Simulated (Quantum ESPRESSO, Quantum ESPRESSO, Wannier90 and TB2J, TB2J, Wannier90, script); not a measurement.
# TB2J couplings of CrB2 against self-consistent energies

Aim: exchange couplings of CrB2 from a Wannier model, and a test of them on the energies of other orders.

Main program and level: Quantum ESPRESSO, Wannier90 and TB2J; PBE, plane waves, collinear spins.

### 1. Set-up

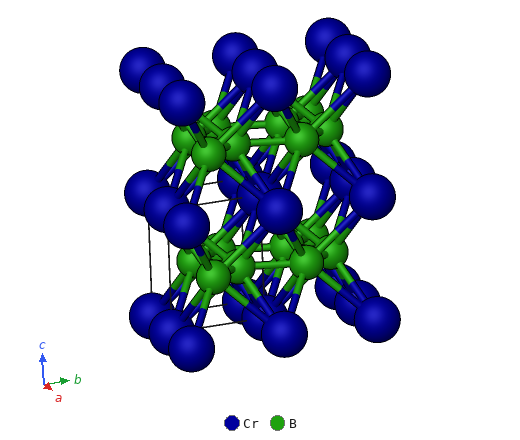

The starting structure, seen slightly off an axis (chromium blue, boron green). 2×2×2 cells are drawn. Some periodic images of atoms are drawn too.

Structure file:

```cif
data_structure
_symmetry_space_group_name_H-M 'P 1'
_symmetry_Int_Tables_number 1
_cell_length_a 2.9700
_cell_length_b 2.9700
_cell_length_c 3.0700
_cell_angle_alpha 90.000
_cell_angle_beta 90.000
_cell_angle_gamma 120.000
_cell_volume 23.45
loop_
_atom_site_label
_atom_site_type_symbol
_atom_site_fract_x
_atom_site_fract_y
_atom_site_fract_z
_atom_site_occupancy
Cr1 Cr 0.00000 0.00000 0.00000 1
B2 B 0.33333 0.66667 0.50000 1
B3 B 0.66667 0.33333 0.50000 1
```

The cell is taken from the Crystallography Open Database. 

### 2. Self-consistent run

Isotropic couplings come from the two spin channels of a collinear state, so this run has no spin–orbit coupling. It also sets the energy scale for the windows.

Starting order: parallel moments.

Contents of scf.in:

```
&control
  calculation = 'scf', prefix = 'w', outdir = './tmp', pseudo_dir = './pseudo'
/
&system
  ibrav = 0, nat = 3, ntyp = 2
  ecutwfc = 57
  occupations = 'smearing', smearing = 'fd', degauss = 0.003675
  nbnd = 24
  nspin = 2
  starting_magnetization(1) = 0.268
/
&electrons
  conv_thr = 1e-09, mixing_beta = 0.4, mixing_mode = 'plain', electron_maxstep = 100
/
CELL_PARAMETERS angstrom
 2.97000000 0.00000000 0.00000000
 -1.48500000 2.57209545 0.00000000
 0.00000000 0.00000000 3.07000000
ATOMIC_SPECIES
 Cr 1.0 Cr.upf
 B 1.0 B.upf
ATOMIC_POSITIONS crystal
 Cr 0.00000000 0.00000000 0.00000000
 B 0.33333333 0.66666667 0.50000000
 B 0.66666667 0.33333333 0.50000000
K_POINTS automatic
 9 9 8 0 0 0
```

Run with:

```
> OMP_NUM_THREADS=1 mpirun -n 4 pw.x -nk 4 -in scf.in > scf.out
```

Numbers of over 12 decimals in the logs are rounded to 6 here.

Output:

```text
[excerpt: banner, timings and solver notes left out]
Program PWSCF v.7.5 starts
     bravais-lattice index     =            0
     lattice parameter (alat)  =       5.6125  a.u.
     unit-cell volume          =     158.2627 (a.u.)^3
     number of atoms/cell      =            3
     number of atomic types    =            2
     number of electrons       =        20.00
     number of Kohn-Sham states=           24
     kinetic-energy cutoff     =      57.0000  Ry
     charge density cutoff     =     228.0000  Ry
     scf convergence threshold =      1.0E-09
     mixing beta               =       0.4000
     number of iterations used =            8  plain     mixing
     Exchange-correlation= PBE
                           (   1   4   3   4   0   0   0)
     celldm(1)=   5.612487  celldm(2)=   0.000000  celldm(3)=   0.000000
     celldm(4)=   0.000000  celldm(5)=   0.000000  celldm(6)=   0.000000
     crystal axes: (cart. coord. in units of alat)
               a(1) = (   1.000000   0.000000   0.000000 )
               a(2) = (  -0.500000   0.866025   0.000000 )
               a(3) = (   0.000000   0.000000   1.033670 )
     reciprocal axes: (cart. coord. in units 2 pi/alat)
               b(1) = (  1.000000  0.577350 -0.000000 )
               b(2) = (  0.000000  1.154701  0.000000 )
               b(3) = (  0.000000 -0.000000  0.967427 )
     PseudoPot. # 1 for Cr read from file:
     ./pseudo/Cr.upf
     Pseudo is Norm-conserving + core correction, Zval = 14.0
     Generated using ONCVPSP code by D. R. Hamann
     PseudoPot. # 2 for B  read from file:
     ./pseudo/B.upf
     Pseudo is Norm-conserving + core correction, Zval =  3.0
     Generated using ONCVPSP code by D. R. Hamann
     atomic species   valence    mass     pseudopotential
     Cr               14.00     1.00000     Cr( 1.00)
     B                 3.00     1.00000     B ( 1.00)
     Starting magnetic structure
     atomic species   magnetization
     Cr              0.268
     B               0.000
     24 Sym. Ops., with inversion, found
   Cartesian axes
     site n.     atom                  positions (alat units)
         1        Cr     tau(   1) = (   0.0000000   0.0000000   0.0000000  )
         2        B      tau(   2) = (  -0.0000000   0.5773503   0.5168350  )
         3        B      tau(   3) = (   0.5000000   0.2886751   0.5168350  )
[... cut ...]
     estimated scf accuracy    <       0.00000087 Ry
     total magnetization       =     1.51 Bohr mag/cell
     absolute magnetization    =     1.66 Bohr mag/cell
     iteration # 11     ecut=    57.00 Ry     beta= 0.40
     total energy              =    -189.74500197 Ry
     estimated scf accuracy    <       0.00000005 Ry
     total magnetization       =     1.51 Bohr mag/cell
     absolute magnetization    =     1.65 Bohr mag/cell
     iteration # 12     ecut=    57.00 Ry     beta= 0.40
     total energy              =    -189.74500197 Ry
     estimated scf accuracy    <          1.7E-09 Ry
     total magnetization       =     1.51 Bohr mag/cell
     absolute magnetization    =     1.65 Bohr mag/cell
     iteration # 13     ecut=    57.00 Ry     beta= 0.40
     Magnetic moment per site  (integrated on atomic sphere of radius R)
     atom   1 (R=0.320)  charge= 11.7941  magn=  1.4399
     atom   2 (R=0.238)  charge=  1.3356  magn= -0.0207
     atom   3 (R=0.238)  charge=  1.3356  magn= -0.0207
     End of self-consistent calculation
     Number of k-points >= 100: set verbosity='high' to print the bands.
     the Fermi energy is    16.6120 ev
!    total energy              =    -189.74500198 Ry
     estimated scf accuracy    <          5.3E-10 Ry
     smearing contrib. (-TS)   =      -0.00128336 Ry
     internal energy E=F+TS    =    -189.74371862 Ry
     The total energy is F=E-TS. E is the sum of the following terms:
     one-electron contribution =     -66.45282635 Ry
     hartree contribution      =      44.51949151 Ry
     xc contribution           =     -31.44439978 Ry
     ewald contribution        =    -136.36598400 Ry
     total magnetization       =     1.51 Bohr mag/cell
     absolute magnetization    =     1.65 Bohr mag/cell
     convergence has been achieved in  13 iterations
     XML data file, charge density, pseudopotentials, collected wavefunctions
     Called by init_run:
     Called by electrons:
     Called by c_bands:
     Called by *egterg:
     Called by h_psi:
                                        0.00s GPU  (    1239 calls)
     General routines
     Parallel routines
=------------------------------------------------------------------------------=
   JOB DONE.
=------------------------------------------------------------------------------=
=------------------------------------------------------------------------------=
   JOB DONE.
=------------------------------------------------------------------------------=
```

Run time: 12 s. Hardware: 4 MPI ranks of Arm Neoverse V2, shared host.

This step gave:

* Fermi energy: 16.61 eV
* magnetization: 1.51 μB
* absolute magnetization: 1.65 μB

Spin moment in the sphere by atom:

```
atom  spin moment in the sphere (μB)
 Cr1                            1.44
  B2                           -0.02
  B3                           -0.02
```

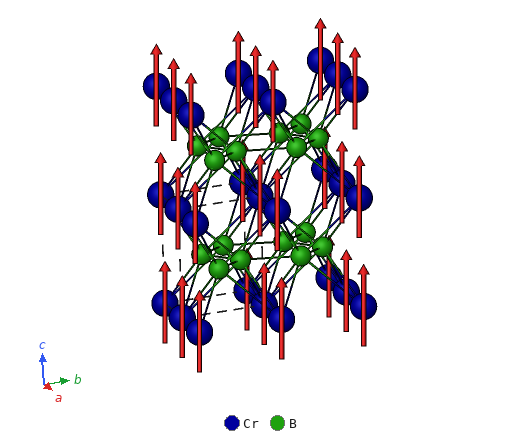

Spin moment in the sphere as arrows, the longest 1.44 μB. Up and down stand for the sign. Arrows give size and sign along the axis of quantisation, drawn up and down the page. 2×2×2 cells are drawn. Some periodic images of atoms are drawn too.

The run ends ferromagnetic, in the typed pattern.

### 3. Non-self-consistent run

This interface needs every point of a uniform mesh, without symmetry, and many empty states for the outer window.

Contents of nscf.in:

```
&control
  calculation = 'nscf', prefix = 'w', outdir = './tmp', pseudo_dir = './pseudo', verbosity = 'low'
/
&system
  ibrav = 0, nat = 3, ntyp = 2
  ecutwfc = 57
  occupations = 'smearing', smearing = 'fd', degauss = 0.003675
  nbnd = 40
  nspin = 2
  starting_magnetization(1) = 0.268
  nosym = .true., noinv = .true.
/
&electrons
  conv_thr = 1e-09, mixing_beta = 0.4, mixing_mode = 'plain', electron_maxstep = 100, diago_full_acc = .true.
/
CELL_PARAMETERS angstrom
 2.97000000 0.00000000 0.00000000
 -1.48500000 2.57209545 0.00000000
 0.00000000 0.00000000 3.07000000
ATOMIC_SPECIES
 Cr 1.0 Cr.upf
 B 1.0 B.upf
ATOMIC_POSITIONS crystal
 Cr 0.00000000 0.00000000 0.00000000
 B 0.33333333 0.66666667 0.50000000
 B 0.66666667 0.33333333 0.50000000
K_POINTS crystal
64
 0.0000000000 0.0000000000 0.0000000000 0.01562500
 0.0000000000 0.0000000000 0.2500000000 0.01562500
 0.0000000000 0.0000000000 0.5000000000 0.01562500
 ... (the rest of the uniform mesh)
```

Run with:

```
> OMP_NUM_THREADS=1 mpirun -n 4 pw.x -nk 4 -in nscf.in > nscf.out
```

Output:

```text
[excerpt: banner, timings and solver notes left out]
[banner, memory and clock lines left out]
     bravais-lattice index     =            0
     lattice parameter (alat)  =       5.6125  a.u.
     unit-cell volume          =     158.2627 (a.u.)^3
     number of atoms/cell      =            3
     number of atomic types    =            2
     number of electrons       =        20.00
     number of Kohn-Sham states=           40
     kinetic-energy cutoff     =      57.0000  Ry
     charge density cutoff     =     228.0000  Ry
[...]
new r_m :   0.2382 (alat units)  1.3367 (a.u.) for type    2
     The potential is recalculated from file :
     ./tmp/w.save/charge-density
     Starting wfcs are   18 randomized atomic wfcs +   22 random wfcs
     Band Structure Calculation
     End of band structure calculation
     Number of k-points >= 100: set verbosity='high' to print the bands.
     the Fermi energy is    16.6790 ev
     (compare with:    16.6120 eV, computed in scf)
     XML data file, pseudopotentials, collected wavefunctions
                                        0.00s GPU  (    1089 calls)
                                        0.00s GPU  (    1089 calls)
```

Wall time 14 s (4 MPI ranks).

### 4. The interface to Wannier90, spin up

Overlaps and projections are written for Wannier90; the same call with spin_component = 'down' serves the other channel.

Contents of pw2wan.in:

```
&inputpp
  outdir = './tmp', prefix = 'w', seedname = 'w_up'
  write_mmn = .true., write_amn = .true., spin_component = 'up'
/
```

Run with:

```
> OMP_NUM_THREADS=1 mpirun -n 4 pw2wannier90.x -in pw2wan.in > pw2wannier90_up.out
```

Output:

```text
[excerpt: banner, timings and solver notes left out]
[banner, memory and clock lines left out]
     Reading nscf_save data
     ./tmp/w.save/
     IMPORTANT: XC functional enforced from input :
     Exchange-correlation= PBE
                           (   1   4   3   4   0   0   0)
     Any further DFT definition will be discarded
     Please, verify this is what you really want
     Check: negative core charge=   -0.000027
     Reading collected, re-writing distributed wavefunctions
      Spin CASE ( up )
  Wannier mode is: standalone
  -----------------
  *** Reading nnkp
[...]
[... cut ...]
    0.500005    0.288672    0.516835  1  2  1    1.000000
    0.500005    0.288672    0.516835  1  3  1    1.000000
  Reading data about k-point neighbours
  All neighbours are found
  Opening pp-files
  *** Compute  A projections
  Number of local k points =      128
  AMN calculated
  ---------------
  *** Compute  M
  ---------------
  Number of local k points =      128
  MMN calculated
  *** Orbital terms are not computed
  *** SHC terms are not computed
  ----------------
  *** Write bands
  ----------------
  *** Plot info is not printed
  *** Parity info is not printed
  ------------
  *** Stop pp
  ------------
     Internal routines:
     Internal routines:
```

Elapsed: 4.8 s, on 4 MPI ranks; 19 s of CPU time.

### 5. Wannier90, spin up

The subspace is chosen for smoothness across the zone with the frozen states kept; with no localisation steps the functions are the projections of the trial orbitals on that subspace.

Contents of w_up.win:

```
num_wann = 17
num_bands = 36
exclude_bands = 1-4
dis_win_max = 64.72
dis_froz_max = 18.61
dis_num_iter = 200
dis_conv_tol = 1e-7
dis_mix_ratio = 0.8
num_iter = 0
conv_tol = 1e-6
conv_window = 4
num_print_cycles = 50
guiding_centres = true
write_hr = true
write_xyz = true
begin projections
f=0.000000,0.000000,0.000000:s;p;d
f=0.333333,0.666667,0.500000:s;p
f=0.666667,0.333333,0.500000:s;p
end projections
begin unit_cell_cart
ang
 2.97000000 0.00000000 0.00000000
 -1.48500000 2.57209545 0.00000000
 0.00000000 0.00000000 3.07000000
end unit_cell_cart
begin atoms_frac
Cr 0.00000000 0.00000000 0.00000000
B 0.33333333 0.66666667 0.50000000
B 0.66666667 0.33333333 0.50000000
end atoms_frac
mp_grid = 4 4 4
begin kpoints
 0.0000000000 0.0000000000 0.0000000000
 0.0000000000 0.0000000000 0.2500000000
 0.0000000000 0.0000000000 0.5000000000
 ... (the rest of the uniform mesh)
end kpoints
```

Run with:

```
> OMP_NUM_THREADS=1 mpirun -n 4 wannier90.x w_up > wannier90_up.out
```

Output:

```text
[excerpt: banners, tables of k-points and intermediate centres left out]
                                    SYSTEM
                                    ------
                              Lattice Vectors (Ang)
                    a_1     2.970000   0.000000   0.000000
                    a_2    -1.485000   2.572095   0.000000
                    a_3     0.000000   0.000000   3.070000
                   Unit Cell Volume:      23.45211  (Ang^3)
                        Reciprocal-Space Vectors (Ang^-1)
                    b_1     2.115551   1.221414  -0.000000
[...]
 All done: wannier90 exiting
```

Read from the output:

```
gauge-invariant spread : 8.514 Å²
diagonal spread        : 3.80e-4 Å²
off-diagonal spread    : 6.686 Å²
total spread           : 15.20 Å²
```

Interpolated by postw90 (geninterp) along a path through the zone, the model misses the run's bands near the Fermi energy by 44 meV r.m.s. (187 meV at most).

### 6. Wannier90, spin down

w_dn.win is the same file as w_up.win; the overlaps are those of the other spin channel.

Run with:

```
> OMP_NUM_THREADS=1 mpirun -n 4 wannier90.x w_dn > wannier90_dn.out
```

Output:

```text
[excerpt: banners, tables of k-points and intermediate centres left out]
                                    SYSTEM
                                    ------
                              Lattice Vectors (Ang)
                    a_1     2.970000   0.000000   0.000000
                    a_2    -1.485000   2.572095   0.000000
                    a_3     0.000000   0.000000   3.070000
                   Unit Cell Volume:      23.45211  (Ang^3)
                        Reciprocal-Space Vectors (Ang^-1)
                    b_1     2.115551   1.221414  -0.000000
[...]
 All done: wannier90 exiting
```

Numbers from this step:

* gauge-invariant spread: 8.595 Å²
* diagonal spread: 4.47e-4 Å²
* off-diagonal spread: 6.932 Å²
* total spread: 15.53 Å²

Interpolated by postw90 (geninterp) along a path through the zone, the model misses the run's bands near the Fermi energy by 38 meV r.m.s. (207 meV at most).

### 7. Couplings by TB2J, mesh 9×9×7

TB2J builds Green's functions from the two spin models and rotates the on-site exchange splitting of each magnetic atom.

Run with:

```
> OMP_NUM_THREADS=1 wann2J.py --posfile POSCAR --efermi 16.6120 --kmesh 9 9 7 --elements Cr --prefix_up w_up --prefix_down w_dn --emin -16.0 --nz 60 --rcut 8 --np 1 --output_path TB2J_results > tb2j.out
```

Output:

```text
TB2J version 0.9.22
Copyright (C) 2018-2026  TB2J group.
This software is distributed with the 2-Clause BSD License, without any warranty. For more details, see the LICENSE file delivered with this software.
Reading atomic structure from file ./POSCAR.
Reading Wannier90 hamiltonian: spin up.
Reading Wannier90 hamiltonian: spin down.
Starting to calculate exchange.
Using CPU for calculation.
starting to prepare eigenvalues and eigenvectors for 567 k-points...
Finished preparing eigenvalues and eigenvectors.
starting to prepare eigenvalues and eigenvectors for 567 k-points...
Finished preparing eigenvalues and eigenvectors.
A gap is found at -16.013444, set emin to it.
Green's function Calculation started.
All calculation finished. The results are in TB2J_results directory.
```

The first shells (meV; mean, least and largest); the sums below use all pairs:

| pair | distance (Å) | pairs | mean | least | largest |
| --- | --- | --- | --- | --- | --- |
| Cr-Cr | 2.970 | 6 | 0.810 | 0.653 | 0.889 |
| Cr-Cr | 3.070 | 2 | 22.8 | 22.8 | 22.8 |
| Cr-Cr | 4.272 | 12 | -2.71 | -2.80 | -2.66 |
| Cr-Cr | 5.144 | 6 | -2.41 | -2.44 | -2.35 |
| Cr-Cr | 5.940 | 6 | -0.898 | -0.962 | -0.771 |
| Cr-Cr | 5.991 | 12 | 2.56 | 2.36 | 2.66 |
| Cr-Cr | 6.140 | 2 | 0.852 | 0.852 | 0.852 |
| Cr-Cr | 6.686 | 12 | 0.0212 | -0.0035 | 0.0703 |

A run on the coarser mesh 5×5×5 gave -0.675 meV for the first shell, so the couplings aren't converged in the mesh.

[end of part 1 of 2]

[Logs and program files are shortened in this print: banners, set-up blocks, solver, clock and traceback lines can be left out without a mark of their own.]

[Logs are printed without paths, hosts, clocks, repeated set-up lines and the standing remarks that a program may print on its own settings, such as how far it seeks lower states.]

[Hosts, paths, dates, database ids (printed as entryN), source tags and the programs' standing remarks are cut or masked in the printed files.]

[Where a cell is said to come from a database of computed structures, the database is the Materials Project.]

[Lattice constants of own cells that a recipe calls measured were typed without a cited source.]
